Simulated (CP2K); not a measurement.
# C3H3NO (oxazole) at revPBE-D3(BJ)/TZV2P-MOLOPT-PBE-GTH (core potential)

Aim: the energy change on altering one bond length of C3H3NO (oxazole) at revPBE-D3(BJ)/TZV2P-MOLOPT-PBE-GTH (core potential), from 2 runs. 

Program for the calculation: CP2K 2026.2.

**The experiment to reproduce.**

NIST CCCBDB quotes, for the gas: dipole moment 1.5 D.

How close the calculation comes is told below.

## 1. The molecule

The species is C3H3NO (8 atoms), meant as a singlet with charge 0. As SMILES, `c1cocn1`. Geometry: relaxed at PBE0-D4/def2-TZVP.

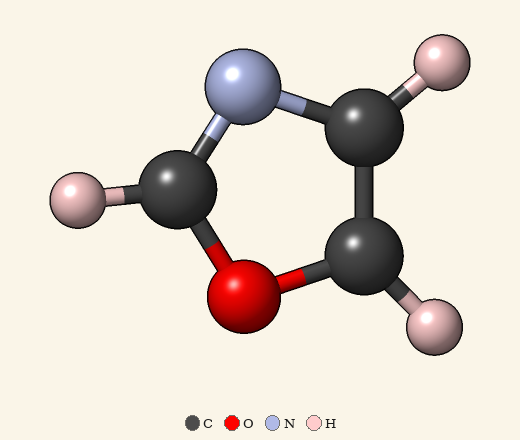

Viewed from a chosen angle; carbon dark grey, oxygen red, nitrogen light blue, hydrogen pink.

## 2. The energy at revPBE-D3(BJ)/TZV2P-MOLOPT-PBE-GTH (core potential)

File calc.inp:

```
&GLOBAL
  PROJECT calc
  RUN_TYPE ENERGY
  PRINT_LEVEL MEDIUM
&END

&FORCE_EVAL
  METHOD QS
  &DFT
    BASIS_SET_FILE_NAME BASIS_MOLOPT_UZH
    POTENTIAL_FILE_NAME POTENTIAL_UZH
    &QS
      METHOD GPW
      EPS_DEFAULT 1.0E-10
    &END
    &MGRID
      CUTOFF 400
      REL_CUTOFF 50
      NGRIDS 4
    &END
    # cluster boundary conditions
    &POISSON
      PERIODIC NONE
      POISSON_SOLVER MULTIPOLE
    &END
    # self-consistent field
    &SCF
      SCF_GUESS ATOMIC
      EPS_SCF 1.0E-06
      MAX_SCF 100
      ADDED_MOS 3
      &DIAGONALIZATION
        ALGORITHM STANDARD
      &END
      &MIXING
        METHOD DIRECT_P_MIXING
        ALPHA 0.4
      &END
    &END
    &XC
      &XC_FUNCTIONAL
        &PBE
          PARAMETRIZATION REVPBE
        &END
      &END
      &VDW_POTENTIAL
        POTENTIAL_TYPE PAIR_POTENTIAL
        &PAIR_POTENTIAL
          TYPE DFTD3(BJ)
          PARAMETER_FILE_NAME dftd3.dat
          REFERENCE_FUNCTIONAL revPBE
          R_CUTOFF 15
        &END
      &END
    &END
    &PRINT
      &MOMENTS
        PERIODIC F
        REFERENCE COM
        MAX_MOMENT 1
      &END
      &MO ON
        ENERGIES T
        OCCUPATION_NUMBERS T
        NDIGITS 6
        &EACH
          QS_SCF 0
        &END
        ADD_LAST NUMERIC
      &END
      &HIRSHFELD OFF
      &END
    &END
  &END
  # structure
  &SUBSYS
    &CELL
      ABC 10.4 10.7 8.5
      PERIODIC NONE
    &END
    &COORD
      C     -0.061900     0.929600     0.395600
      C      1.003400     0.196300     0.014100
      O      0.543600    -0.991000    -0.459600
      C     -0.792200    -0.904500    -0.335200
      N     -1.214100     0.202900     0.162800
      H     -0.086300     1.920900     0.818200
      H      2.069100     0.345200     0.007300
      H     -1.369200    -1.756600    -0.659100
    &END
    &TOPOLOGY
      &CENTER_COORDINATES
      &END
    &END
    &KIND C
      BASIS_SET TZV2P-MOLOPT-PBE-GTH-q4
      POTENTIAL GTH-PBE-q4
    &END
    &KIND O
      BASIS_SET TZV2P-MOLOPT-PBE-GTH-q6
      POTENTIAL GTH-PBE-q6
    &END
    &KIND N
      BASIS_SET TZV2P-MOLOPT-PBE-GTH-q5
      POTENTIAL GTH-PBE-q5
    &END
    &KIND H
      BASIS_SET TZV2P-MOLOPT-PBE-GTH-q1
      POTENTIAL GTH-PBE-q1
    &END
  &END
&END
```

Launch:

```
OMP_NUM_THREADS=1 cp2k.psmp -i calc.inp -o calc.out
```

The program printed:

```text
CP2K| version string:                                       CP2K version 2026.2
[...]
 GLOBAL| Method name                                                        CP2K
[...]
 GLOBAL| Run type                                                         ENERGY
[...]
 DFT| Spin restricted Kohn-Sham (RKS) calculation                            RKS
 DFT| Multiplicity                                                             1
[...]
 DFT| Charge                                                                   0
[...]
 FUNCTIONAL| PBE:
[...]
 QS| Method:                                                                 GPW
[...]
 QS| Density cutoff [a.u.]:                                                200.0
[...]
 QS| Relative density cutoff [a.u.]:                                        25.0
[...]
                             - Atoms:                                          8
[...]
                             - Spherical basis functions:                    187
[...]
 Number of electrons:                                                         26
[...]
     1 P_Mix/Diag. 0.40E+00    1.2     0.73389109       -44.7212568372 -4.47E+01
[...]
    17 DIIS/Diag.  0.61E-06    1.3     0.00000062       -44.8502764315 -1.55E-12
  *** SCF run converged in    17 steps ***
[...]
  Overlap energy of the core charge distribution:               0.00000234987015
  Self energy of the core charge distribution:               -110.60323856638367
  Core Hamiltonian energy:                                     33.32387904846483
  Hartree energy:                                              44.83904847741147
  Exchange-correlation energy:                                -12.39560965268265
  Dispersion energy:                                           -0.01435808820070
  Total energy:                                               -44.85027643152056
[...]
                     Mulliken Population Analysis
 #  Atom  Element  Kind  Atomic population                           Net charge
       1     C        1          3.801294                              0.198706
       2     C        1          3.765707                              0.234293
       3     O        2          6.412071                             -0.412071
       4     C        1          3.512568                              0.487432
       5     N        3          5.559982                             -0.559982
       6     H        4          0.997382                              0.002618
       7     H        4          0.986520                              0.013480
       8     H        4          0.964475                              0.035525
 # Total charge                             26.000000                 -0.000000
[...]
  Dipole moment [Debye]
    X=  0.1541458E+01 Y= -0.2182659E+00 Z= -0.1974087E+00  Total=      1.5693004
 ENERGY| Total FORCE_EVAL ( QS ) energy [hartree]            -44.850276431520562
[...]
```

Run time: 23 s. Hardware: 1 thread of Arm Neoverse V1, shared host; peak memory 0.77 GiB.

## 3. The distorted shape at the same level

File run.inp:

```
&GLOBAL
   PROJECT run
   RUN_TYPE ENERGY
   PRINT_LEVEL MEDIUM
&END GLOBAL

&FORCE_EVAL
   METHOD QS
   &DFT
      BASIS_SET_FILE_NAME BASIS_MOLOPT_UZH
      POTENTIAL_FILE_NAME POTENTIAL_UZH
      CHARGE 0
      MULTIPLICITY 1
      &QS
         METHOD GPW
         EPS_DEFAULT 1.0E-10
      &END QS
      &MGRID
         CUTOFF 400
         REL_CUTOFF 50
         NGRIDS 4
      &END MGRID
      &POISSON
         PERIODIC NONE
         POISSON_SOLVER MULTIPOLE
      &END POISSON
      &SCF
         SCF_GUESS ATOMIC
         EPS_SCF 1.0E-06
         MAX_SCF 150
         ADDED_MOS 5
         &DIAGONALIZATION
            ALGORITHM STANDARD
         &END DIAGONALIZATION
         &MIXING
            METHOD DIRECT_P_MIXING
            ALPHA 0.4
         &END MIXING
      &END SCF
      &XC
         &XC_FUNCTIONAL
            &PBE
               PARAMETRIZATION REVPBE
            &END PBE
         &END XC_FUNCTIONAL
         &VDW_POTENTIAL
            POTENTIAL_TYPE PAIR_POTENTIAL
            &PAIR_POTENTIAL
               TYPE DFTD3(BJ)
               PARAMETER_FILE_NAME dftd3.dat
               REFERENCE_FUNCTIONAL revPBE
               R_CUTOFF 15
            &END PAIR_POTENTIAL
         &END VDW_POTENTIAL
      &END XC
      &PRINT
         &MOMENTS
            PERIODIC F
            REFERENCE COM
            MAX_MOMENT 1
         &END MOMENTS
         &MO ON
            ENERGIES T
            OCCUPATION_NUMBERS T
            NDIGITS 6
            &EACH
               QS_SCF 0
            &END EACH
            ADD_LAST NUMERIC
         &END MO
         &HIRSHFELD OFF
         &END HIRSHFELD
      &END PRINT
   &END DFT
   &SUBSYS
      &CELL
         ABC [angstrom] 10.4 11.5 8.8
         PERIODIC NONE
      &END CELL
      &COORD
         C     -0.042380     0.136573     0.057526
         C      1.022920    -0.596727    -0.323974
         O      0.563120    -1.784027    -0.797674
         C     -0.772680    -1.697527    -0.673274
         N     -1.194580    -0.590127    -0.175274
         H     -0.086300     1.920900     0.818200
         H      2.088620    -0.447827    -0.330774
         H     -1.349680    -2.549627    -0.997174
      &END COORD
      &TOPOLOGY
         &CENTER_COORDINATES
         &END CENTER_COORDINATES
      &END TOPOLOGY
      &KIND C
         BASIS_SET TZV2P-MOLOPT-PBE-GTH-q4
         POTENTIAL GTH-PBE-q4
      &END KIND
      &KIND O
         BASIS_SET TZV2P-MOLOPT-PBE-GTH-q6
         POTENTIAL GTH-PBE-q6
      &END KIND
      &KIND N
         BASIS_SET TZV2P-MOLOPT-PBE-GTH-q5
         POTENTIAL GTH-PBE-q5
      &END KIND
      &KIND H
         BASIS_SET TZV2P-MOLOPT-PBE-GTH-q1
         POTENTIAL GTH-PBE-q1
      &END KIND
   &END SUBSYS
&END FORCE_EVAL
```

Launch:

```
OMP_NUM_THREADS=1 cp2k.psmp run.inp > run.out
```

The program printed (excerpt; [...] marks lines left out):

```text
CP2K| version string:                                       CP2K version 2026.2
[...]
 GLOBAL| Method name                                                        CP2K
[...]
 GLOBAL| Run type                                                         ENERGY
[...]
 DFT| Spin restricted Kohn-Sham (RKS) calculation                            RKS
 DFT| Multiplicity                                                             1
[...]
 DFT| Charge                                                                   0
[...]
 FUNCTIONAL| PBE:
[...]
 QS| Method:                                                                 GPW
[...]
 QS| Density cutoff [a.u.]:                                                200.0
[...]
 QS| Relative density cutoff [a.u.]:                                        25.0
[...]
                             - Atoms:                                          8
[...]
                             - Spherical basis functions:                    187
[...]
 Number of electrons:                                                         26
[...]
     1 P_Mix/Diag. 0.40E+00    1.2     0.73235471       -44.6237322953 -4.46E+01
[...]
    18 DIIS/Diag.  0.74E-06    1.3     0.00000058       -44.7214730735 -8.24E-13
  *** SCF run converged in    18 steps ***
[...]
  Overlap energy of the core charge distribution:               0.00000190517082
  Self energy of the core charge distribution:               -110.60323856638367
  Core Hamiltonian energy:                                     32.94238515980692
  Hartree energy:                                              45.17468846304546
  Exchange-correlation energy:                                -12.22057344031213
  Dispersion energy:                                           -0.01473659478200
  Total energy:                                               -44.72147307345458
[...]
                     Mulliken Population Analysis
 #  Atom  Element  Kind  Atomic population                           Net charge
       1     C        1          3.804506                              0.195494
       2     C        1          3.832310                              0.167690
       3     O        2          6.400193                             -0.400193
[...]
  Dipole moment [Debye]
    X=  0.1367235E+01 Y= -0.7910984E+00 Z= -0.4335617E+00  Total=      1.6380308
 ENERGY| Total FORCE_EVAL ( QS ) energy [hartree]            -44.721473073454582
[...]
```

Wall time 24 s (1 thread of Arm Neoverse V1, shared host); peak memory 0.81 GiB.

## 4. Results

Level: revPBE-D3(BJ)/TZV2P-MOLOPT-PBE-GTH (core potential).

| quantity | value |
| --- | --- |
| first shape: total energy | -44.85028 Eh |
| first shape: dipole moment | 1.57 D |
| first shape: HOMO energy | -6.25 eV |
| first shape: LUMO energy | -1.10 eV |
| first shape: HOMO–LUMO gap | 5.14 eV |
| first shape: dispersion energy | -37.70 kJ/mol |
| distorted shape: total energy | -44.72147 Eh |
| distorted shape: dipole moment | 1.64 D |
| distorted shape: HOMO energy | -6.42 eV |
| distorted shape: LUMO energy | -3.23 eV |
| distorted shape: HOMO–LUMO gap | 3.19 eV |
| distorted shape: dispersion energy | -38.69 kJ/mol |
| energy change with the C1–H6 bond stretched from 1.078 to 1.940 Å | 3.505 eV |

**Reading.** One bond (distorted shape) is far stretched, which a spin-restricted single reference describes badly; a broken-symmetry solution may lie lower. With the C1–H6 bond stretched from 1.078 to 1.940 Å the energy rises by 3.50 eV (81 kcal/mol). The first shape isn't relaxed at this level, so the change isn't measured from a minimum. A restricted reference can't describe the breaking bond well at this length. The measured dipole moment is 1.50 D (NIST CCCBDB); the computed value is 0.07 D (5 %) too high.
